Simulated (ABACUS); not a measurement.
# Run report: Al, single-point calculation at one volume of an equation of state (part 1 of 2)

System: Al (Fm-3m, 1 atom in the cell).
Method: Kohn-Sham DFT of a periodic cell, TASK, SG15 ONCV 1.2 PBE, no spin polarisation (ABACUS 3.10.1).

The structure derives from an entry of the Crystallography Open Database. It belongs to a series of runs on one base structure; here: volume scaled by 0.98.

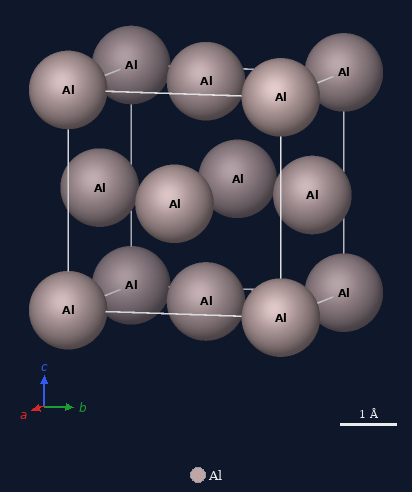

Fig. 1: The structure (spheres-only view of the cell 4 times as large as that of the calculation, set on its symmetry axes, seen slightly off an axis).

### Results in brief

```json
{"quantity": "outcome", "value": "converged"}
{"quantity": "space group (tolerance 0.01 Å)", "value": "Fm-3m (225)"}
{"quantity": "electrons treated", "value": "11"}
{"quantity": "free energy", "value": "−1866.9128 eV"}
{"quantity": "Fermi energy", "value": "15.671 eV"}
{"quantity": "gap on the k-point mesh", "value": "none (metallic)"}
{"quantity": "pressure", "value": "1.76 GPa"}
{"quantity": "largest force (length of the vector)", "value": "under 0.001 eV/Å"}
{"quantity": "hardware", "value": "4 threads of Intel Xeon (Sapphire Rapids), 16 GiB of memory available, shared host"}
```

### The input
```
INPUT_PARAMETERS
suffix              Al
calculation         scf
basis_type          pw
pseudo_dir          ./
symmetry            1
dft_functional      MGGA_X_TASK+LDA_C_PW
ecutwfc             69
pseudo_rcut         10
nspin               1
nbands              10
ks_solver           dav
smearing_method     fd
smearing_sigma      0.00367493
scf_thr             1e-08
scf_nmax            100
mixing_type         broyden
mixing_beta         0.7
cal_force           1
cal_stress          1
mixing_tau          1
kpar                4
```

### File STRU
```
ATOMIC_SPECIES
Al 26.9815 Al_ONCV_PBE-1.2.upf

LATTICE_CONSTANT
1.8897261246

LATTICE_VECTORS
0.0000000000 2.0112152952 2.0112152952
2.0112152952 0.0000000000 2.0112152952
2.0112152952 2.0112152952 0.0000000000

ATOMIC_POSITIONS
Direct

Al
0.0
1
0.0000000000 0.0000000000 0.0000000000 1 1 1
```

### File KPT
```
K_POINTS
0
Gamma
7 7 7 0 0 0
```

Launch command:
```bash
OMP_NUM_THREADS=1 mpirun -np 4 abacus > log
```

### Log
```
ABACUS v3.10.1

               Atomic-orbital Based Ab-initio Computation at UStc

 ------------------------------------------------------------------------------------

 READING GENERAL INFORMATION
                           global_out_dir = OUT.Al/
                           global_in_card = INPUT
                               pseudo_dir = ./
                              orbital_dir =
                                    DSIZE = 4
                                    GSIZE = 1

 READING UNITCELL INFORMATION
                                    ntype = 1
                  lattice constant (Bohr) = 1.88973
              lattice constant (Angstrom) = 1

 READING ATOM TYPE 1
                               atom label = Al
                      L=0, number of zeta = 1
                      L=1, number of zeta = 1
                      L=2, number of zeta = 1
             number of atom for this type = 1

                        TOTAL ATOM NUMBER = 1
DIRECT COORDINATES
    atom                   x                   y                   z     mag                  vx                  vy                  vz
taud_Al1            0.0000000000        0.0000000000        0.0000000000  0.0000        0.0000000000        0.0000000000        0.0000000000

                          Volume (Bohr^3) = 109.8
                             Volume (A^3) = 16.2707

 Lattice vectors: (Cartesian coordinate: in unit of a_0)
                   +0            +2.01122            +2.01122
             +2.01122                  +0            +2.01122
             +2.01122            +2.01122                  +0
 Reciprocal vectors: (Cartesian coordinate: in unit of 2 pi/a_0)
            -0.248606           +0.248606           +0.248606
            +0.248606           -0.248606           +0.248606
            +0.248606           +0.248606           -0.248606
 The esolver type has been set to : ksdft_pw

                PAO radial cut off (Bohr) = 10

 Read in pseudopotential file is Al_ONCV_PBE-1.2.upf
                     pseudopotential type = NC
          exchange-correlation functional = PBE
                 nonlocal core correction = 0
                        valence electrons = 11
                                     lmax = 1
                           number of zeta = 0
                     number of projectors = 4
                           L of projector = 0
                           L of projector = 0
                           L of projector = 1
                           L of projector = 1
 XC functional updated to : MGGA_X_TASK+LDA_C_PW
          exchange-correlation functional = MGGA_X_TASK+LDA_C_PW
     initial pseudo atomic orbital number = 0

 SETUP THE ELECTRONS NUMBER
            electron number of element Al = 11
      total electron number of element Al = 11
            AUTOSET number of electrons:  = 11
                           occupied bands = 6
                                   NBANDS = 10
                                   NLOCAL = 9

%%%%%%%%%%%%%%%%%%%%%%%%%%%%%%%%%%%%%%%%%%%%%%%%%%%%%%%%%%%%%%%%%%%%%%%%%%%%%%%%%%%%%%%%%%%%%%%%%%%%%%%%%%
 Warning: the number of valence electrons in pseudopotential > 3 for Al: [Ne] 3s2 3p1
 Pseudopotentials with additional electrons can yield (more) accurate outcomes, but may be less efficient.
 If you're confident that your chosen pseudopotential is appropriate, you can safely ignore this warning.
%%%%%%%%%%%%%%%%%%%%%%%%%%%%%%%%%%%%%%%%%%%%%%%%%%%%%%%%%%%%%%%%%%%%%%%%%%%%%%%%%%%%%%%%%%%%%%%%%%%%%%%%%%

 SETUP THE PLANE WAVE BASIS
 energy cutoff for charge/potential (unit:Ry) = 276
            fft grid for charge/potential = [ 30, 30, 30 ]
                        fft grid division = [ 1, 1, 1 ]
        big fft grid for charge/potential = [ 30, 30, 30 ]
                                     nbxx = 27000
                                     nrxx = 27000

 SETUP PLANE WAVES FOR CHARGE/POTENTIAL
                    number of plane waves = 8441
                         number of sticks = 559

 PARALLEL PW FOR CHARGE/POTENTIAL
     PROC   COLUMNS(POT)             PW
        1            559           8441
 --------------- sum -------------------
        1            559           8441
                            number of |g| = 137
                                  max |g| = 24.9074
                                  min |g| = 0

----------- Double Check Mixing Parameters Begin ------------
mixing_type: broyden
mixing_beta: 0.7
mixing_gg0: 1
mixing_gg0_min: 0.1
mixing_ndim: 8
----------- Double Check Mixing Parameters End ------------

 LATTICE VECTORS: (CARTESIAN COORDINATE: IN UNIT OF A0)
                   +0            +2.01122            +2.01122
             +2.01122                  +0            +2.01122
             +2.01122            +2.01122                  +0
                       right hand lattice = 1
                                   NORM_A = 2.84429
                                   NORM_B = 2.84429
                                   NORM_C = 2.84429
                           ALPHA (DEGREE) = 60
                           BETA  (DEGREE) = 60
                           GAMMA (DEGREE) = 60

 The lattice vectors have been changed (STRU_SIMPLE.cif)

(for optimal symmetric configuration:)
                             BRAVAIS TYPE = 3
                     BRAVAIS LATTICE NAME = 03. Cubic F (face-centered)
                                    ibrav = 3
                                    IBRAV = 3
                                  BRAVAIS = FACE CENTERED CUBIC
                       LATTICE CONSTANT A = 4.02243
Original cell was already a primitive cell.
                        ROTATION MATRICES = 48
              PURE POINT GROUP OPERATIONS = 48
                   SPACE GROUP OPERATIONS = 48
                              POINT GROUP = O_h
               POINT GROUP IN SPACE GROUP = O_h

 SETUP K-POINTS
                                    nspin = 1
                   Input type of k points = Monkhorst-Pack(Gamma)
                                   nkstot = 343
                       right hand lattice = 1
(for reciprocal lattice: )
                             BRAVAIS TYPE = 2
                     BRAVAIS LATTICE NAME = 02. Cubic I (body-centered)
                                    ibrav = 2
                       right hand lattice = 1
(for k-lattice: )
                             BRAVAIS TYPE = 2
                     BRAVAIS LATTICE NAME = 02. Cubic I (body-centered)
                                    ibrav = 2
                       right hand lattice = 1
                        ROTATION MATRICES = 48
                               nkstot_ibz = 20
K-POINTS REDUCTION ACCORDING TO SYMMETRY
     IBZ    DIRECT_X    DIRECT_Y    DIRECT_Z  WEIGHT  ibz2bz
       1  0.00000000  0.00000000  0.00000000  0.0029       0
       2  0.14285714  0.14285714  0.14285714  0.0233       1
       3  0.28571429  0.28571429  0.28571429  0.0233       2
       4  0.42857143  0.42857143  0.42857143  0.0233       3
       5  0.14285714  0.14285714  0.00000000  0.0175       8
       6  0.28571429  0.14285714  0.28571429  0.0700       9
       7  0.42857143  0.28571429  0.42857143  0.0700      10
       8 -0.42857143  0.42857143  0.42857143  0.0700      11
       9  0.42857143  0.28571429  0.28571429  0.0700      12
      10  0.28571429  0.14285714  0.14285714  0.0350      13
      11  0.28571429  0.28571429  0.00000000  0.0175      16
      12  0.42857143  0.42857143  0.14285714  0.0700      17
      13 -0.28571429  0.42857143  0.42857143  0.0700      18
      14 -0.42857143  0.28571429  0.28571429  0.0350      19
      15  0.42857143  0.42857143  0.00000000  0.0175      24
      16 -0.14285714  0.42857143  0.42857143  0.0350      25
      17  0.42857143  0.28571429  0.14285714  0.0700      66
      18 -0.42857143  0.42857143  0.28571429  0.1399      67
      19 -0.42857143  0.42857143  0.14285714  0.0700      74
      20 -0.28571429  0.42857143  0.28571429  0.0700      75

                               nkstot now = 20
[... K-POINTS DIRECT COORDINATES: 20 rows ...]

           k-point number in this process = 5
       minimum distributed K point number = 5
[... stars of the k points ...]

[... K-POINTS CARTESIAN COORDINATES: 5 rows ...]

[... K-POINTS DIRECT COORDINATES: 5 rows ...]

 SETUP PLANE WAVES FOR WAVE FUNCTIONS
     energy cutoff for wavefunc (unit:Ry) = 69
              fft grid for wave functions = [ 30, 30, 30 ]
                    number of plane waves = 1363
                         number of sticks = 163

 PARALLEL PW FOR WAVE FUNCTIONS
     PROC   COLUMNS(POT)             PW
        1            163           1363
 --------------- sum -------------------
        1            163           1363

 SETUP NONLOCAL PSEUDOPOTENTIALS IN PLANE WAVE BASIS
 Al non-local projectors:
 projector 1 L=0
 projector 2 L=0
 projector 3 L=1
 projector 4 L=1
      TOTAL NUMBER OF NONLOCAL PROJECTORS = 8

 Init Non-Local PseudoPotential table :
 Init Non-Local-Pseudopotential done.

                                     npwx = 1071

 -------------------------------------------
 SELF-CONSISTENT
 -------------------------------------------
                                 init_chg = atomic

 PW ALGORITHM --------------- ION=   1  ELEC=   1--------------------------------
 Notice: Threshold on eigenvalues was too large.
 hsover_error=0.11 > DRHO=0.0204038
 Origin diag ethr = 0.01
 New diag ethr = 0.000185489

 Density error is 0.0200740425921
                          Error Threshold = 0.000185488793695
----------------------------------------------------------
     Energy           Rydberg                 eV
----------------------------------------------------------
 E_KohnSham     -137.0342003749      -1864.4459459730
 E_Harris       -139.1282802034      -1892.9373637064
 E_Fermi        1.0526774374         14.3224113044
----------------------------------------------------------

 PW ALGORITHM --------------- ION=   1  ELEC=   2--------------------------------

 Density error is 0.0131034516474
                          Error Threshold = 0.000182491296292
```
